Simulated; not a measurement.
# Si: a line through an energy map, part 2 of 2

How does the energy of Si (I4/mmm, No. 139; 8 atoms in the cell) vary with shift of Si1 along [0 1 0], at shift of Si1 along [0 0 1] = −0.49 Å?

DFT PBEsol, scalar-relativistic, plane waves, PAW. Earlier steps stand in the parts before.

### Step 6. Point (0.49 Å, −0.49 Å)

input.yaml reads:

```yaml
crystal:
  lattice:
    - [-3.3221878745, -3.3221878745, 1.9186812122]
    - [-3.3221878745, 3.3221878745, -1.9186812122]
    - [3.3221878745, -3.3221878745, -5.7560436367]
  atoms:
    - { symbol: Si, position: [0.5687925568, 0.5113540127, 0.4376074309] }
    - { symbol: Si, position: [0.6425391386, 0.9106347847, 0.9106347847] }
    - { symbol: Si, position: [0.3574608614, 0.0893652153, 0.0893652153] }
    - { symbol: Si, position: [0.3574608614, 0.5893652153, 0.5893652153] }
    - { symbol: Si, position: [0.0, 0.768095646, 0.4106347847] }
    - { symbol: Si, position: [0.0, 0.2680956461, 0.9106347847] }
    - { symbol: Si, position: [0.0, 0.731904354, 0.0893652153] }
    - { symbol: Si, position: [0.0, 0.231904354, 0.5893652153] }
basis:
  ecutwfc: 420
kpoints:
  mp_grid: { grid: [8, 8, 8] }
hamiltonian:
  xc: pbesol
  pseudopotentials: { kind: paw, paw: { folder: soft_1 } }
scf:
  occupations: { method: gaussian, width: 0.03 }
output:
  forces: true
  stress: true
  eigenvalues: true
```

Started as:

```sh
$ dft run input.yaml --threads 2 --pin off --max-ram 4096MiB --backend cpu --events-out ev --progress --plain --runs-dir out
```

Log:

```text
Warning: <dir> the record states the generating functional pbe (its physics header spells it `PBE`), which answers neither for hamiltonian.xc's functional nor for the pbesol family's — results may be inconsistent (PPs are generated against a specific XC)
Warning: RAYON_NUM_THREADS=2 ignored (pool sized by the plan → 2); use --threads N
Engine: dft, aarch64-unknown-linux-gnu
Pseudopotentials: kind: paw
Pseudopotential: Si, paw, valence charge 4, recommended cutoff 420 eV (normal), <dir>
Functional definition: PBEsol
  exchange = pbesol_x
  correlation = pbesol_c
Crystal: 8 atoms, lattice volume = 169.411 Å³
Basis set: ecut = 420 eV, 3301 PW (Γ), exchange–correlation on 72×72×100 points (8 copies of the dense FFT grid, shifted against one another)
Bands: 24, of which v1, the nominal top of the filled ones, is band 16 counted from 1 (15 counted from 0)
Symmetry: 1 space group operations
Space group: P1 (ITA 1), of the structure as read, at distance tolerance 5.5e-5 Å
k-points: 260 of 512 (time reversal used)
Non-local potential: Si, projectors of the file, l = 0: 2, l = 1: 2, l = 2: 1
PAW form: soft (Blöchl's): semilocal exchange-correlation on the pseudo side does not see the compensation charge
PAW frozen core: Si, regenerated for the run's functional, and the local potential with it (the file was generated under x = pbe(κ = 0.804, μ = 0.2195149727645171), c = pbe(β = 0.06672455060314922))
PAW one-centre angular grid: Si, 110 points (default); XC on 64 Gauss nodes
Initial density: superposition of atomic densities (chi_scale 0.1, normalization cell)
Initial wavefunctions: pseudopotential atomic-orbital guess
Functional: x = pbesol(κ = 0.804, μ = 0.12345679012345678), c = pbesol(β = 0.046)
SCF iter   1: F=—  HF=-4968.216507 eV  |F-HF|=—  |Δ(HF+E_count)|=         —  Δρ=4.84e-2  dr2=4.41e0  ethr=3.10e-3  ⟨swp⟩=9.8  Hψ=46560  notcnv=0  defer=1
preconditioner: auto → Kerker (q_TF=auto, 2.067 Å⁻¹)  [metal: Δε(μ)=0.007 eV  Ē_g=7.731 eV  σ=0.030 eV  W_gap=0.14  n_scr=28 (ndim 8)  ℏωp=16.1 eV  f_vac=0.000  D(μ)=1.08/eV (n_scr^D=2)]
SCF iter   2: F=—  HF=-4967.270616 eV  |F-HF|=—  |Δ(HF+E_count)|=   9.46e-1  Δρ=2.74e-2  dr2=1.47e0  ethr=3.10e-3  ⟨swp⟩=3.8  Hψ=14428  notcnv=0  defer=632
SCF iter   3: F=—  HF=-4966.824238 eV  |F-HF|=—  |Δ(HF+E_count)|=   4.46e-1  Δρ=3.70e-3  dr2=4.64e-2  ethr=3.10e-3  ⟨swp⟩=2.8  Hψ=11534  notcnv=0  defer=632
SCF iter   4: F=—  HF=-4966.825199 eV  |F-HF|=—  |Δ(HF+E_count)|=   9.61e-4  Δρ=1.19e-3  dr2=5.16e-3  ethr=1.45e-4  ⟨swp⟩=2.9  Hψ=9787  notcnv=0  defer=643
SCF iter   5: F=—  HF=-4966.827389 eV  |F-HF|=—  |Δ(HF+E_count)|=   2.19e-3  Δρ=3.04e-4  dr2=2.48e-4  ethr=1.61e-5  ⟨swp⟩=2.7  Hψ=10241  notcnv=0  defer=643
SCF iter   6: F=—  HF=-4966.827608 eV  |F-HF|=—  |Δ(HF+E_count)|=   2.18e-4  Δρ=6.77e-5  dr2=2.03e-5  ethr=7.76e-7  ⟨swp⟩=2.4  Hψ=9490  notcnv=0  defer=643
SCF iter   7: F=—  HF=-4966.827593 eV  |F-HF|=—  |Δ(HF+E_count)|=   1.53e-5  Δρ=2.22e-5  dr2=2.35e-6  ethr=6.35e-8  ⟨swp⟩=2.9  Hψ=10766  notcnv=0  defer=643
SCF iter   8: F=—  HF=-4966.827593 eV  |F-HF|=—  |Δ(HF+E_count)|=   8.34e-7  Δρ=5.88e-6  dr2=1.18e-7  ethr=7.34e-9  ⟨swp⟩=2.8  Hψ=10319  notcnv=0  defer=643
SCF iter   9: F=-4966.827594 eV  HF=-4966.827594 eV  |F-HF|=3.83e-9  |Δ(HF+E_count)|=   1.07e-7  Δρ=1.50e-6  dr2=6.65e-9  ethr=3.13e-10  ⟨swp⟩=14.3  Hψ=36992  notcnv=0
SCF 1 converged in 9 iterations: F = -4966.827594 eV  dr2 = 6.65e-9
SCF converged after 9 iterations
Free energy (F): -4966.827594 eV
Harris-Foulkes:  -4966.827594 eV  (|F-HF|=3.83e-9)
Internal energy: -4966.827023 eV  (E = F + TS)
E sigma→0 (E₀):  -4966.827308 eV
Entropy (-TS):   -0.000571 eV (-0.071 meV/atom)
Fermi energy:    5.907416 eV
--- Per-component energies (eV) ---
  E_band       = 16.281395
  E_kinetic    = 325.747885
  E_local      = -263.506475  (includes V_loc(G=0)·N_el)
  E_nonlocal   = 187.566739
  E_hartree    = 80.598943
  E_xc         = -447.422438
  E_vxc        = -382.138481  (∫ρ·V_xc dr)
  E_paw        = -3981.971757  (= ΣΔE_a)
  E_vpaw       = -12.586348  (= ΣTr[D̂ρ^β])
  E_aug_tail   = 0.000309  (compensation charges beyond the density's cutoff)
  E_ewald      = -868.092714
  E_core_change = 0.252486  (= ΣΔE_core)
  E_smearing   = -0.000571  (= −TS)
  E_closure    = 0.000000  (closes the sum)
  Σ components = -4966.827594   (vs F -4966.827594, Δ=0.00e0)
--- Forces (eV/Å), atoms counted from 1 ---
  atom   1  Si    -8.51791534    -5.64167169    14.87498861
  atom   2  Si    -0.18866280    -0.04814236    -0.36260606
  atom   3  Si    -0.24025039     0.04988907    -1.41321815
  atom   4  Si     8.34822519     4.02652947   -12.54212169
  atom   5  Si     0.56838739     0.62217023    -0.71095573
  atom   6  Si    -0.08981370    -0.04773896     0.21247896
  atom   7  Si     0.04996154    -0.01257583     0.18239807
  atom   8  Si     0.07007273     1.05154125    -0.24096529
  max |Σ_I F_I| component: 4.63e-6 eV/Å
--- Stress (GPa, compression-positive) ---
        5.510035       3.341276     -10.805018
        3.341276      -0.835061      -4.667173
      -10.805018      -4.667173      13.855628
  P = ⅓ Tr σ = 6.1769 GPa (61.769 kbar)
--- Band table (eV; the first three rows and the last of 260) ---
  k-point 0: bands = ["-6.4936", "-4.6245", "-2.6603", "-2.3084", "-1.3056", "-0.8594", "0.0275", "0.5464", "1.4515", "1.8894", "2.2791", "3.5424", "3.9537", "4.2747", "4.5705", "5.5378", "5.9050", "6.7859", "7.0917", "7.2269", "7.7644", "7.9598", "8.4817", "8.6799"]
  k-point 1: bands = ["-6.4540", "-4.7634", "-2.6711", "-2.1460", "-1.3694", "-0.7204", "-0.0048", "0.6074", "1.4658", "1.9030", "2.3093", "3.4456", "3.8153", "4.0235", "4.4352", "5.5191", "5.8638", "6.8194", "7.1452", "7.2964", "7.8322", "8.2380", "8.4368", "8.7581"]
  k-point 2: bands = ["-6.3382", "-5.0754", "-2.7069", "-1.8263", "-1.3722", "-0.4474", "-0.0969", "0.7578", "1.5247", "1.9372", "2.3563", "3.0373", "3.4121", "3.8647", "4.0990", "5.3768", "5.8342", "6.7777", "7.1096", "7.4731", "7.9016", "8.2427", "8.9623", "9.0025"]
  k-point 259: bands = ["-5.1723", "-4.1259", "-3.9473", "-2.9702", "-2.8961", "-1.8056", "-0.2372", "0.6506", "1.3737", "2.4185", "2.8000", "3.1820", "4.4481", "5.0264", "5.6109", "6.0218", "6.5601", "6.6859", "7.4273", "8.4520", "8.5291", "8.8449", "9.0637", "9.4821"]
```

Wall time 1.8 min (2 threads of Arm Neoverse N1, shared host); peak memory 1 GiB.

Energy on the map's scale: 4.2 eV.

### Step 7. Grid point (0.98 Å, −0.49 Å)

input.yaml: that of step 6 with these lines changed.

```diff
@@ -6,3 +6,3 @@
   atoms:
-    - { symbol: Si, position: [0.5687925568, 0.5113540127, 0.4376074309] }
+    - { symbol: Si, position: [0.495045975, 0.5482273037, 0.40073414] }
     - { symbol: Si, position: [0.6425391386, 0.9106347847, 0.9106347847] }
```

Started as:

```sh
$ dft run input.yaml --threads 2 --pin off --max-ram 4096MiB --backend cpu --events-out ev --progress --plain --runs-dir out
```

Log:

```text
Warning: <dir> the record states the generating functional pbe (its physics header spells it `PBE`), which answers neither for hamiltonian.xc's functional nor for the pbesol family's — results may be inconsistent (PPs are generated against a specific XC)
Warning: RAYON_NUM_THREADS=2 ignored (pool sized by the plan → 2); use --threads N
[... 6 set-up lines as earlier in the session ...]
Crystal: 8 atoms, lattice volume = 169.411 Å³
Basis set: ecut = 420 eV, 3301 PW (Γ), exchange–correlation on 72×72×100 points (8 copies of the dense FFT grid, shifted against one another)
Bands: 24, of which v1, the nominal top of the filled ones, is band 16 counted from 1 (15 counted from 0)
[... 2 set-up lines as earlier in the session ...]
k-points: 260 of 512 (time reversal used)
[... 7 set-up lines as earlier in the session ...]
SCF iter   1: F=—  HF=-4966.613139 eV  |F-HF|=—  |Δ(HF+E_count)|=         —  Δρ=4.99e-2  dr2=5.08e0  ethr=3.10e-3  ⟨swp⟩=9.5  Hψ=46485  notcnv=0
preconditioner: auto → Kerker (q_TF=auto, 2.067 Å⁻¹)  [metal: Δε(μ)=0.015 eV  Ē_g=7.670 eV  σ=0.030 eV  W_gap=0.28  n_scr=28 (ndim 8)  ℏωp=16.1 eV  f_vac=0.000  D(μ)=1.73/eV (n_scr^D=10)]
SCF iter   2: F=—  HF=-4965.476122 eV  |F-HF|=—  |Δ(HF+E_count)|=    1.14e0  Δρ=2.72e-2  dr2=1.48e0  ethr=3.10e-3  ⟨swp⟩=3.6  Hψ=14484  notcnv=0  defer=658
SCF iter   3: F=—  HF=-4965.029649 eV  |F-HF|=—  |Δ(HF+E_count)|=   4.46e-1  Δρ=3.92e-3  dr2=5.03e-2  ethr=3.10e-3  ⟨swp⟩=2.8  Hψ=11469  notcnv=0  defer=658
SCF iter   4: F=—  HF=-4965.026562 eV  |F-HF|=—  |Δ(HF+E_count)|=   3.09e-3  Δρ=1.25e-3  dr2=5.96e-3  ethr=1.57e-4  ⟨swp⟩=2.9  Hψ=9497  notcnv=0  defer=650
SCF iter   5: F=—  HF=-4965.028374 eV  |F-HF|=—  |Δ(HF+E_count)|=   1.81e-3  Δρ=3.68e-4  dr2=3.84e-4  ethr=1.86e-5  ⟨swp⟩=2.4  Hψ=9895  notcnv=0  defer=650
SCF iter   6: F=—  HF=-4965.028638 eV  |F-HF|=—  |Δ(HF+E_count)|=   2.63e-4  Δρ=7.21e-5  dr2=2.29e-5  ethr=1.20e-6  ⟨swp⟩=2.6  Hψ=9235  notcnv=0  defer=650
SCF iter   7: F=—  HF=-4965.028634 eV  |F-HF|=—  |Δ(HF+E_count)|=   3.49e-6  Δρ=2.77e-5  dr2=3.93e-6  ethr=7.16e-8  ⟨swp⟩=2.8  Hψ=10314  notcnv=0  defer=650
SCF iter   8: F=—  HF=-4965.028635 eV  |F-HF|=—  |Δ(HF+E_count)|=   1.10e-6  Δρ=7.07e-6  dr2=1.89e-7  ethr=1.23e-8  ⟨swp⟩=2.8  Hψ=9574  notcnv=0  defer=650
SCF iter   9: F=-4965.028635 eV  HF=-4965.028635 eV  |F-HF|=7.31e-9  |Δ(HF+E_count)|=   1.12e-7  Δρ=1.87e-6  dr2=9.38e-9  ethr=3.13e-10  ⟨swp⟩=14.7  Hψ=39166  notcnv=0
SCF 1 converged in 9 iterations: F = -4965.028635 eV  dr2 = 9.38e-9
SCF converged after 9 iterations
Free energy (F): -4965.028635 eV
Harris-Foulkes:  -4965.028635 eV  (|F-HF|=7.31e-9)
Internal energy: -4965.027614 eV  (E = F + TS)
E sigma→0 (E₀):  -4965.028124 eV
Entropy (-TS):   -0.001022 eV (-0.128 meV/atom)
Fermi energy:    5.763074 eV
--- Per-component energies (eV) ---
  E_band       = 15.830619
  E_kinetic    = 326.105107
  E_local      = -267.419903  (includes V_loc(G=0)·N_el)
  E_nonlocal   = 188.853994
  E_hartree    = 81.485924
  E_xc         = -447.698735
  E_vxc        = -382.347482  (∫ρ·V_xc dr)
  E_paw        = -3981.750427  (= ΣΔE_a)
  E_vpaw       = -12.333049  (= ΣTr[D̂ρ^β])
  E_aug_tail   = 0.000312  (compensation charges beyond the density's cutoff)
  E_ewald      = -864.856371
  E_core_change = 0.252486  (= ΣΔE_core)
  E_smearing   = -0.001022  (= −TS)
  E_closure    = 0.000000  (closes the sum)
  Σ components = -4965.028635   (vs F -4965.028635, Δ=0.00e0)
--- Forces (eV/Å), atoms counted from 1 ---
  atom   1  Si   -11.57759947    -0.98120162    18.09352854
  atom   2  Si    -0.25738735    -0.01644733    -0.46664928
  atom   3  Si    -0.08418181     0.17347970    -1.24002615
  atom   4  Si    11.09303372    -0.72278320   -16.19701589
  atom   5  Si     0.87492251     0.95393464    -0.67807598
  atom   6  Si    -0.07466153     0.19177697     0.30348488
  atom   7  Si    -0.03734033    -0.16824854     0.16831963
  atom   8  Si     0.06322586     0.56949009     0.01643187
  max |Σ_I F_I| component: 1.16e-5 eV/Å
--- Stress (GPa, compression-positive) ---
        6.693289      -0.712028     -14.312683
       -0.712028      -1.498878       1.463057
      -14.312683       1.463057      19.174363
  P = ⅓ Tr σ = 8.1229 GPa (81.229 kbar)
--- Band table (eV; the first three rows and the last of 260) ---
  k-point 0: bands = ["-6.6095", "-4.7314", "-2.6046", "-2.5133", "-1.3972", "-0.8953", "0.0796", "0.6800", "1.4740", "1.8016", "2.6776", "3.2352", "3.9849", "4.2152", "4.4805", "5.3103", "5.9720", "6.4705", "7.0362", "7.4707", "7.6242", "7.8910", "8.3745", "8.7543"]
  k-point 1: bands = ["-6.5702", "-4.8721", "-2.6500", "-2.3141", "-1.4304", "-0.7850", "0.0442", "0.7376", "1.4933", "1.8226", "2.6747", "3.0840", "3.8571", "3.9995", "4.4347", "5.2924", "5.9341", "6.5247", "7.0887", "7.4260", "7.8284", "8.1356", "8.3227", "8.7582"]
  k-point 2: bands = ["-6.4555", "-5.1859", "-2.7140", "-1.9231", "-1.4355", "-0.5476", "-0.0488", "0.8743", "1.5524", "1.8624", "2.5009", "2.8903", "3.3523", "3.9104", "4.1935", "5.3060", "5.7353", "6.6000", "7.1336", "7.4916", "7.9611", "8.1458", "8.7766", "8.9587"]
  k-point 259: bands = ["-5.4892", "-4.1449", "-4.0198", "-3.0839", "-2.5596", "-1.7599", "-0.4830", "0.7207", "1.3975", "2.4342", "2.5609", "3.2828", "4.5568", "4.7809", "5.3948", "6.0160", "6.3822", "6.9901", "7.5019", "8.2593", "8.6866", "8.9992", "9.0898", "9.4205"]
```

Run time: 1.8 min. Hardware: 2 threads of Arm Neoverse N1, shared host; peak memory 1 GiB.

Energy on the map's scale: 6.0 eV.

### Step 8. Results

This closing draws on all 2 parts.

| shift of Si1 along [0 1 0] (Å) | step | energy (eV) | slope (eV per Å) | pressure (GPa) | largest force on an atom (eV/Å) |
| --- | --- | --- | --- | --- | --- |
| −0.98 | 3 | 13.9 | −46.7 | 20.0 | 49.1 |
| −0.49 | 4 | 2.4 | −8.2 | 3.8 | 8.2 |
| 0.00 | 5 | 1.7 | 3.2 | 2.6 | 8.8 |
| 0.49 | 6 | 4.2 | 5.6 | 6.2 | 18.0 |
| 0.98 | 7 | 6.0 | 1.0 | 8.1 | 21.5 |

Energies count from the relaxed crystal. Slopes come from the forces (and the stress, where the cell changes), not from differences of energies.

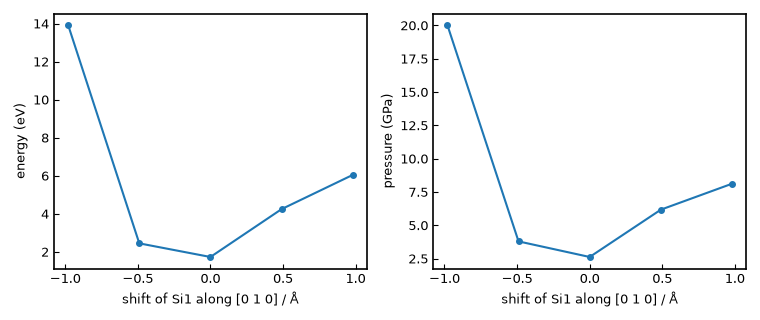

Energy and pressure along the line.

What this shows: Of the points computed the energy is lowest at 0.00 Å, 1.7 eV from the zero. Energies and slopes round the minimum, fitted together, put the minimum at −0.198 Å, with a curvature of about 20 eV per Å². The highest point computed, at −0.98 Å, lies 12.2 eV above the lowest. This is one cut through a surface in two coordinates; the map's lowest point lies off it. With the other coordinates free, the energies away from the reference would be the same or lower. The host is rigid and the atom is kept to this plane, so wells and barriers of the map are not those of diffusion. The gap on the mesh closes on part of the grid. Where forces pass 15 eV/Å atoms stand far too close, the PAW spheres overlap strongly and those numbers are rough.
